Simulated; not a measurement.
# Ru: the cost of one run

Program: an electronic-structure code. Level of theory: DFT PBEsol, scalar-relativistic, plane waves, PAW. These are calculated values, not measurements.

71 further runs of the same task are left out: 71 set aside as unsound or not needed.

## (1) The structure to begin with

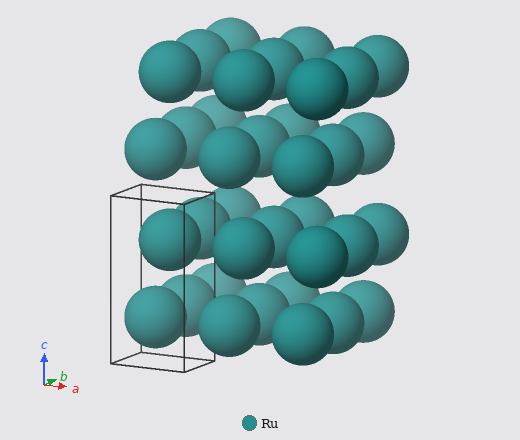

The starting structure, seen slightly off an axis (ruthenium teal). 3×3×2 cells are drawn.

Coordinates:

```cif
data_structure
_symmetry_space_group_name_H-M 'P6_3/mmc'
_symmetry_Int_Tables_number 194
_cell_length_a 2.6897
_cell_length_b 2.6897
_cell_length_c 4.2524
_cell_angle_alpha 90.000
_cell_angle_beta 90.000
_cell_angle_gamma 120.000
_cell_volume 26.64
loop_
_atom_site_label
_atom_site_type_symbol
_atom_site_symmetry_multiplicity
_atom_site_Wyckoff_symbol
_atom_site_fract_x
_atom_site_fract_y
_atom_site_fract_z
_atom_site_occupancy
Ru1 Ru 2 c 0.33333 0.66667 0.25000 1
```

This cell was relaxed beforehand with the same method: volume 13.32 Å³/atom, gap on the mesh none (metal).

## (2) What is varied

The energy is mapped over the lattice constants a and c of the conventional cell.

The axes are (1) lattice constant a (and b): 11 values from 2.501 to 2.878 Å; (2) lattice constant c: 11 values from 3.742 to 4.763 Å.

Nothing else is relaxed (symmetry fixes all fractional coordinates). Energies count from the relaxed crystal. Points are written as (first, second).

## (3) The run at (2.840 Å, 3.742 Å)

input.yaml

```yaml
crystal:
  lattice:
    - [2.8403, 0.0, 0.0]
    - [-1.42015, 2.4597719544, 0.0]
    - [0.0, 0.0, 3.7421]
  atoms:
    - { symbol: Ru, position: [0.3333333333, 0.6666666667, 0.25] }
    - { symbol: Ru, position: [0.6666666667, 0.3333333333, 0.75] }
basis:
  ecutwfc: 420
kpoints:
  mp_grid: { grid: [18, 18, 10] }
hamiltonian:
  xc: pbesol
  pseudopotentials: { kind: paw, paw: { folder: soft_1 } }
scf:
  occupations: { method: gaussian, width: 0.15 }
output:
  forces: true
  stress: true
  eigenvalues: true
```

On the command line:

```bash
$ dft run input.yaml --threads 1 --pin off --max-ram 2048MiB --backend cpu --events-out ev --progress --plain --runs-dir out
```

**Question.** How long does this run take on 1 thread of AMD EPYC 9R45 (Zen 5), shared host, and how much memory does it need?

About 1.9 s, with a peak of 0.41 GiB.
